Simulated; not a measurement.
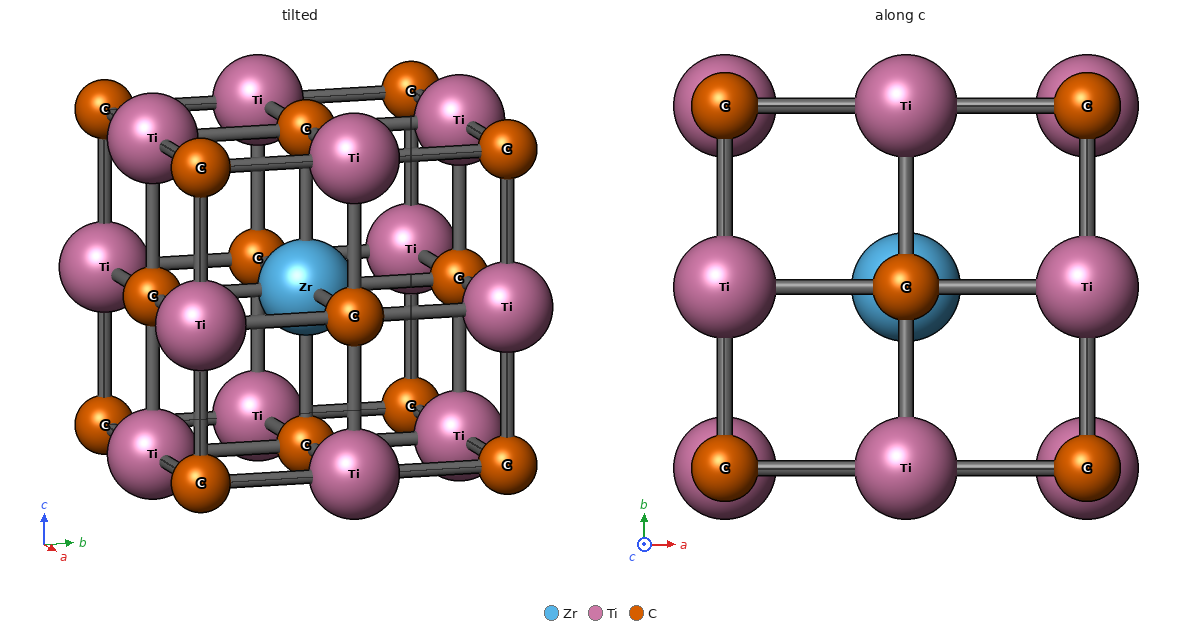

An orthographic ball-and-stick view of the structure, slightly off an axis and along the c axis. The parallelepiped is the conventional unit cell. Cell: a = 4.44 Å, b = 4.44 Å, c = 4.44 Å, α = 90.00°, β = 90.00°, γ = 90.00°.

Its origin is a structure type filled with these elements by a generator (whether the compound takes this form wasn't checked). Earlier steps of the study may have refined or changed the cell and positions. It was run through an electronic-structure code as a DFT input.

### Summary of the structure:

The material is ZrTi3C4. It belongs to space group Pm-3m (No. 221) and has a primitive cubic lattice. Cell content 1 Zr, 3 Ti, 4 C; Z = 1. Around each Zr lie six C in an octahedral arrangement at about 2.2 Å. Ti is coordinated by six C in an octahedral arrangement at about 2.2 Å. C takes two kinds of site: 3c with four Ti and two Zr in an octahedral arrangement (about 2.2 Å to Ti, 2.2 Å to Zr); 1a with six Ti in an octahedral arrangement at about 2.2 Å. Not all metal-metal contacts are counted. The bonds build a three-dimensional framework.

The numbers come from an electronic-structure code, DFT r2SCAN, scalar-relativistic, plane waves, PAW, using 500 eV cutoff, an 8×8×8 mesh of k-points, Gaussian smearing of 0.1 eV, no spin polarisation.

### Classify it as metallic or gapped, with the value.

A metal: bands cross the Fermi level.

### What does a Bader analysis give?

Zr +1.99 e; Ti +1.79 e; C -1.85 to -1.81 e.

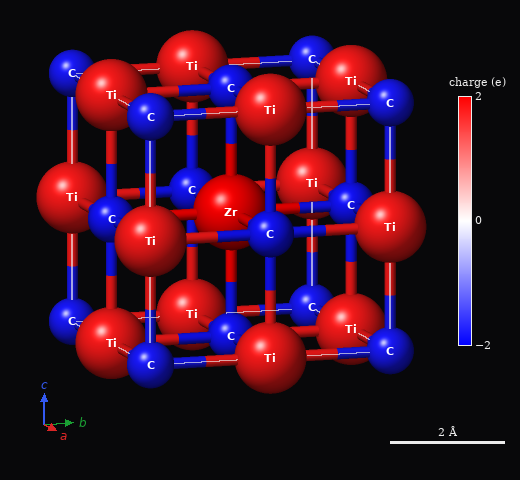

The atoms coloured by those charges. The run's cell of 8 atoms is drawn.

### Does this geometry sit at a stationary point of the energy?

No. All forces vanish to within 0.01 eV/Å. The pressure is -0.5 GPa, so the cell would contract.

Time and hardware: the r2SCAN single point behind this (8 atoms in its input) needed 89 s on one thread of Intel Xeon Platinum 8488C (Sapphire Rapids), with a peak memory of 0.75 GiB. The command was `dft run input.yaml --threads 1 --pin off --max-ram 2560MiB --backend cpu --events-out ev --progress --plain --runs-dir out`. The host was shared, so the time is rough. The program was a development build.
